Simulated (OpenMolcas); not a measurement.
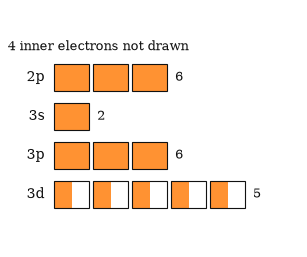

The outer shells of the leading configuration of the lowest level: a box for each of the 2l + 1 orbitals, shaded by the share of the shell that is filled, with the electron count at the right.

Multiconfigurational calculation: Fe³⁺ (part 1 of 2)

System: Fe³⁺, among 6 point charges of −2 e at 1.68 Å, tetragonal octahedron (D4h), axial distortion 0.92, whose field is part of the energies.
Method: state-averaged CASSCF, active space 5 electrons in the shell 3d, basis ANO-RCC-VDZP, DKH2 scalar Hamiltonian, spin-orbit coupling by RASSI with atomic mean-field integrals (OpenMolcas).

Summary:

- outcome: converged
- energy of the lowest spin-free term: −1281.16124 hartree
- energy of the lowest spin-orbit level: −1281.16138 hartree
- largest spread among components of a term: 0.0 cm⁻¹
- hardware: 1 thread of Intel Xeon (Granite Rapids), 128 GiB of memory available, shared host
- wall time: 16 s

Notes:

Without dynamic correlation the splittings between terms come out too large, often by 20 to 50 %. Limits: point charges lack covalency, field too small at true ligand charges; small active space favours high spin, ground spin may be wrong.

The input:
```
&GATEWAY
Coord
1

Fe 0.0 0.0 0.0
Basis=ANO-RCC-VDZP
Group=XYZ
NoMove
AngMom=0.0 0.0 0.0
AMFI
XField
3 Angstrom 0
1.680000 0.000000 0.000000 -2.000000
0.000000 1.680000 0.000000 -2.000000
0.000000 0.000000 1.545600 -2.000000
&SEWARD
&RASSCF
FileOrb=start.orb
Symmetry=1
Spin=6
nActEl=5 0 0
Inactive=3 6
Ras2=5 0
CIRoot=1 1 1
SDav=1
CIMx=300
Iter=120 100
PrWF=0.3
OrbListing=Nothing
MaxOrb=0
SupSym
1
10 4 5 6 7 8 11 12 13 14 15
0
>>> COPY $Project.JobIph JOB001
&RASSCF
FileOrb=start.orb
Symmetry=1
Spin=4
nActEl=5 0 0
Inactive=3 6
Ras2=5 0
CIRoot=24 24 1
SDav=24
CIMx=300
Iter=120 100
PrWF=0.3
OrbListing=Nothing
MaxOrb=0
SupSym
1
10 4 5 6 7 8 11 12 13 14 15
0
>>> COPY $Project.JobIph JOB002
&RASSCF
FileOrb=start.orb
Symmetry=1
Spin=2
nActEl=5 0 0
Inactive=3 6
Ras2=5 0
CIRoot=75 75 1
SDav=75
CIMx=300
Iter=120 100
PrWF=0.3
OrbListing=Nothing
MaxOrb=0
SupSym
1
10 4 5 6 7 8 11 12 13 14 15
0
>>> COPY $Project.JobIph JOB003
&RASSI
NrOfJobIphs=3 1 24 75
1
1 2 3 4 5 6 7 8 9 10 11 12 13 14 15 16 17 18 19 20 21 22 23 24
1 2 3 4 5 6 7 8 9 10 11 12 13 14 15 16 17 18 19 20 21 22 23 24 25 26 27
28 29 30 31 32 33 34 35 36 37 38 39 40 41 42 43 44 45 46 47 48 49 50 51
52 53 54 55 56 57 58 59 60 61 62 63 64 65 66 67 68 69 70 71 72 73 74 75
IphNames
JOB001
JOB002
JOB003
EJob
SpinOrbit
DIPRint=1.0
SOCoupling=1000.0
Subsets=2
Property=9
'ANGMOM' 1 'ANGMOM' 2 'ANGMOM' 3 'MLTPL  1' 1 'MLTPL  1' 2 'MLTPL  1' 3
'AMFI' 1 'AMFI' 2 'AMFI' 3
SOProperty=3
'ANGMOM' 1 'ANGMOM' 2 'ANGMOM' 3
```

The file start.orb holds starting orbitals from an earlier step. A driver script formed the levels outside the program, from RASSI's spin-orbit matrix and the active-space energies, averaged over the components of each term or state.

Run as:
```bash
OMP_NUM_THREADS=1 MOLCAS_MEM=1689 MOLCAS_PROJECT=a pymolcas a.inp > a.log  # once for each step of the input, in one work folder
```

The program's output (extracts):
```
--- SEWARD ---
Basis set label: FE.ANO-RCC...5S4P2D1F.

      Electronic valence basis set:
      ------------------
      Associated Effective Charge  26.000000 au
      Associated Actual Charge     26.000000 au
      Nuclear Model: Point charge

      Shell  nPrim  nBasis  Cartesian Spherical Contaminant
         s      21       5        X
         p      15       4        X
         d      10       2                 X
         f       6       1                 X
                  Relativistic Douglas-Kroll-Hess integrals:
                    - DKH order of Hamiltonian: 2
                    - DKH order of Properties : 0
                  Atomic mean-field integrals
--- RASSCF ---
Wave function specifications:
      -----------------------------

      Number of closed shell electrons          18
      Number of electrons in active shells       5
      Max number of holes in RAS1 space          0
      Max nr of electrons in RAS3 space          0
      Number of inactive orbitals                9
      Number of active orbitals                  5
      Number of secondary orbitals              20
      Spin quantum number                      2.5
      State symmetry                             1
Orbital specifications:
      -----------------------

      Symmetry species                           1   2
                                                ag  au
      Frozen orbitals                            0   0
      Inactive orbitals                          3   6
      Active orbitals                            5   0
      RAS1 orbitals                              0   0
      RAS2 orbitals                              5   0
      RAS3 orbitals                              0   0
      Secondary orbitals                         7  13
      Deleted orbitals                           0   0
      Number of basis functions                 15  19
      Number of CSFs                             1
      Number of root(s) required                 1
      Iter CI   SX   CI       RASSCF       Energy    max ROT     max BLB   max BLB  Level Ln srch  Step   QN
          iter iter root      energy       change     param      element    value   shift minimum  type update
 Nr of preliminary CI iterations:   1
      Total energies have been shifted. Add                -1000.00 au
        1   1    7    1  -280.90873131    0.00E+00  -2.15E-01*   6  12 2 -4.01E-01*  0.00   0.00    SX    NO
        2   1    7    1  -281.11969584   -2.11E-01*  1.00E-01*   5  11 2  2.82E-01*  0.00   0.00    SX    NO
        3   1    7    1  -281.13902115   -1.93E-02* -7.49E-02    6  12 2 -1.41E-01*  0.00   0.00    SX    NO
        4   1    7    1  -281.15107845   -1.21E-02*  5.27E-02    5  11 2  1.11E-01*  0.00   0.00    SX    NO
        5   1    6    1  -281.15494540   -3.87E-03* -2.10E-02    5  11 2 -7.93E-02*  0.00   0.56    LS   YES
        6   1    5    1  -281.16118083   -6.24E-03* -3.14E-03    5  12 1  4.99E-03*  0.00   1.10    QN   YES
        7   1    5    1  -281.16124346   -6.26E-05* -7.09E-05    5  11 2  8.48E-04*  0.00   0.99    QN   YES
        8   1    4    1  -281.16124375   -2.90E-07* -1.24E-05    5  11 2  9.62E-05   0.00   1.14    QN   YES
        9   1    3    1  -281.16124376   -4.55E-09   1.33E-07    6  12 2 -9.14E-07   0.00   1.00    QN   YES
      Convergence after  9 iterations
       10   1    3    1  -281.16124376   -9.09E-13   1.33E-07    6  12 2 -1.27E-07   0.00   1.00    QN   YES
      Natural orbitals and occupation numbers for root  1
      sym 1:   1.000000   1.000000   1.000000   1.000000   1.000000
::    RASSCF root number  1 Total energy:  -1281.16124376
--- RASSCF ---
Wave function specifications:
      -----------------------------

      Number of closed shell electrons          18
      Number of electrons in active shells       5
      Max number of holes in RAS1 space          0
      Max nr of electrons in RAS3 space          0
      Number of inactive orbitals                9
      Number of active orbitals                  5
      Number of secondary orbitals              20
      Spin quantum number                      1.5
      State symmetry                             1
Orbital specifications:
      -----------------------

      Symmetry species                           1   2
                                                ag  au
      Frozen orbitals                            0   0
      Inactive orbitals                          3   6
      Active orbitals                            5   0
      RAS1 orbitals                              0   0
      RAS2 orbitals                              5   0
      RAS3 orbitals                              0   0
      Secondary orbitals                         7  13
      Deleted orbitals                           0   0
      Number of basis functions                 15  19
      Number of CSFs                            24
      Number of root(s) required                24
      Iter CI   SX   CI       RASSCF       Energy    max ROT     max BLB   max BLB  Level Ln srch  Step   QN
          iter iter root      energy       change     param      element    value   shift minimum  type update
 Nr of preliminary CI iterations:   1
      Total energies have been shifted. Add                -1000.00 au
        1   1    3    0  -280.94642575    0.00E+00   2.19E-02    8  15 1 -2.41E-02*  0.00   0.00    SX    NO
        2   1    6    0  -280.94746350   -1.04E-03* -1.27E-02    4  11 2 -3.00E-02*  0.00   0.00    SX    NO
        3   1    6    0  -280.94773941   -2.76E-04*  1.03E-02    4  11 2  1.92E-02*  0.00   0.00    SX    NO
        4   1    6    0  -280.94788350   -1.44E-04* -7.87E-03    5  10 2 -1.52E-02*  0.00   0.00    SX    NO
        5   1    6    0  -280.94797371   -9.02E-05*  3.36E-03    5  10 2  1.16E-02*  0.00   0.57    LS   YES
        6   1    4    0  -280.94809926   -1.26E-04*  4.14E-05    6  12 2  1.82E-04*  0.00   1.01    QN   YES
        7   1    3    0  -280.94809928   -2.42E-08*  2.97E-07    6  12 2  3.12E-06   0.00   1.01    QN   YES
        8   1    2    0  -280.94809928   -4.09E-12  -6.14E-08    6  12 2  2.84E-07   0.00   1.04    QN   YES
      Convergence after  8 iterations
        9   1    2    0  -280.94809928    1.14E-12  -6.14E-08    6   9 2  1.86E-08   0.00   1.04    QN   YES
      Natural orbitals and occupation numbers for root  1
      sym 1:   1.013214   1.831792   0.155940   1.089168   0.909885
      Natural orbitals and occupation numbers for root  2
      sym 1:   1.013214   1.089168   0.155940   1.831792   0.909885
      Natural orbitals and occupation numbers for root  3
      sym 1:   1.892246   0.107754   1.000000   1.000000   1.000000
::    RASSCF root number  1 Total energy:  -1281.02293415
::    RASSCF root number  2 Total energy:  -1281.02293415
::    RASSCF root number  3 Total energy:  -1281.01676919
::    RASSCF root number  4 Total energy:  -1281.01061377
::    RASSCF root number  5 Total energy:  -1280.99834355
::    RASSCF root number  6 Total energy:  -1280.99834355
::    RASSCF root number  7 Total energy:  -1280.99536603
::    RASSCF root number  8 Total energy:  -1280.99370827
::    RASSCF root number  9 Total energy:  -1280.99210299
::    RASSCF root number 10 Total energy:  -1280.96957166
::    RASSCF root number 11 Total energy:  -1280.96248138
::    RASSCF root number 12 Total energy:  -1280.96248138
::    RASSCF root number 13 Total energy:  -1280.95534480
::    RASSCF root number 14 Total energy:  -1280.95053636
::    RASSCF root number 15 Total energy:  -1280.94589341
::    RASSCF root number 16 Total energy:  -1280.93862961
::    RASSCF root number 17 Total energy:  -1280.93862961
::    RASSCF root number 18 Total energy:  -1280.88152920
::    RASSCF root number 19 Total energy:  -1280.88000086
::    RASSCF root number 20 Total energy:  -1280.88000086
::    RASSCF root number 21 Total energy:  -1280.86584715
::    RASSCF root number 22 Total energy:  -1280.86584715
::    RASSCF root number 23 Total energy:  -1280.86317068
::    RASSCF root number 24 Total energy:  -1280.84330302
--- RASSCF ---
Wave function specifications:
      -----------------------------

      Number of closed shell electrons          18
      Number of electrons in active shells       5
      Max number of holes in RAS1 space          0
      Max nr of electrons in RAS3 space          0
      Number of inactive orbitals                9
      Number of active orbitals                  5
      Number of secondary orbitals              20
      Spin quantum number                      0.5
      State symmetry                             1
Orbital specifications:
      -----------------------

      Symmetry species                           1   2
                                                ag  au
      Frozen orbitals                            0   0
      Inactive orbitals                          3   6
      Active orbitals                            5   0
      RAS1 orbitals                              0   0
      RAS2 orbitals                              5   0
      RAS3 orbitals                              0   0
      Secondary orbitals                         7  13
      Deleted orbitals                           0   0
      Number of basis functions                 15  19
      Number of CSFs                            75
      Number of root(s) required                75
      Iter CI   SX   CI       RASSCF       Energy    max ROT     max BLB   max BLB  Level Ln srch  Step   QN
          iter iter root      energy       change     param      element    value   shift minimum  type update
 Nr of preliminary CI iterations:   1
      Total energies have been shifted. Add                -1000.00 au
        1   1    4    0  -280.82121876    0.00E+00   1.11E-02    6  13 1 -1.21E-02*  0.00   0.00    SX    NO
        2   1    6    0  -280.82159544   -3.77E-04*  6.43E-03    4  11 2 -1.81E-02*  0.00   0.00    SX    NO
        3   1    6    0  -280.82169207   -9.66E-05*  5.27E-03    4  11 2  1.16E-02*  0.00   0.00    SX    NO
        4   1    6    0  -280.82174463   -5.26E-05* -4.03E-03    5  10 2 -9.24E-03*  0.00   0.00    SX    NO
        5   1    6    0  -280.82177699   -3.24E-05*  1.74E-03    5  10 2  7.09E-03*  0.00   0.57    LS   YES
        6   1    4    0  -280.82182367   -4.67E-05*  1.51E-05    6  12 2  5.52E-05   0.00   1.01    QN   YES
        7   1    3    0  -280.82182368   -3.40E-09   2.40E-07    5   7 2  1.14E-06   0.00   1.01    QN   YES
      Convergence after  7 iterations
        8   1    3    0  -280.82182368   -2.27E-13   2.40E-07    5  10 2 -1.83E-07   0.00   1.01    QN   YES
      Natural orbitals and occupation numbers for root  1
      sym 1:   0.076204   0.187008   1.823623   1.079283   1.833882
      Natural orbitals and occupation numbers for root  2
      sym 1:   0.187008   0.076204   1.823623   1.833882   1.079283
      Natural orbitals and occupation numbers for root  3
      sym 1:   0.085211   0.290890   1.743956   1.743956   1.135987
::    RASSCF root number  1 Total energy:  -1280.96718594
::    RASSCF root number  2 Total energy:  -1280.96718594
::    RASSCF root number  3 Total energy:  -1280.96037697
::    RASSCF root number  4 Total energy:  -1280.94661820
::    RASSCF root number  5 Total energy:  -1280.94452730
::    RASSCF root number  6 Total energy:  -1280.94452730
::    RASSCF root number  7 Total energy:  -1280.94065843
::    RASSCF root number  8 Total energy:  -1280.93980449
::    RASSCF root number  9 Total energy:  -1280.93980449
::    RASSCF root number 10 Total energy:  -1280.93571091
::    RASSCF root number 11 Total energy:  -1280.93540557
::    RASSCF root number 12 Total energy:  -1280.93049256
::    RASSCF root number 13 Total energy:  -1280.92210714
::    RASSCF root number 14 Total energy:  -1280.91172208
::    RASSCF root number 15 Total energy:  -1280.91172208
::    RASSCF root number 16 Total energy:  -1280.90881004
::    RASSCF root number 17 Total energy:  -1280.90788277
::    RASSCF root number 18 Total energy:  -1280.90629253
::    RASSCF root number 19 Total energy:  -1280.90614921
::    RASSCF root number 20 Total energy:  -1280.89271239
::    RASSCF root number 21 Total energy:  -1280.89271239
::    RASSCF root number 22 Total energy:  -1280.89260920
::    RASSCF root number 23 Total energy:  -1280.88305555
::    RASSCF root number 24 Total energy:  -1280.88305555
::    RASSCF root number 25 Total energy:  -1280.88051246
::    RASSCF root number 26 Total energy:  -1280.87631555
::    RASSCF root number 27 Total energy:  -1280.87161708
::    RASSCF root number 28 Total energy:  -1280.86644409
::    RASSCF root number 29 Total energy:  -1280.86644409
::    RASSCF root number 30 Total energy:  -1280.86479820
```

(Continued in part 2.)
